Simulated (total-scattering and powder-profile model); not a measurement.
# What X-rays and neutrons weigh differently in CuGe₂P₃

CuGe₂P₃, trigonal, space group P3m1 (No. 156), a = 3.863 Å and c = 9.320 Å (computed by DFT). Both functions were computed from this structure, cut at Q = 27 Å⁻¹.

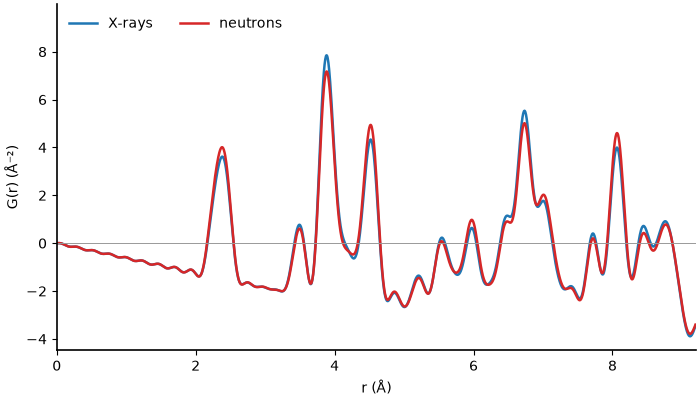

Every pair of atoms contributes at the same distance to both curves, but not with the same weight, since it counts by the product of what both atoms scatter. Ge–Ge pairs, nearest at 3.86 Å, have a weight of 1.94 with X-rays and 1.55 with neutrons (1 would be a pair of average scatterers). X-rays weigh atoms by their electrons (Ge 32, Cu 29 and P 15), neutrons by nuclear scattering lengths (Ge 8.2 fm, Cu 7.7 fm and P 5.1 fm). Whether CuGe₂P₃ takes this structure at room conditions isn't tested here.
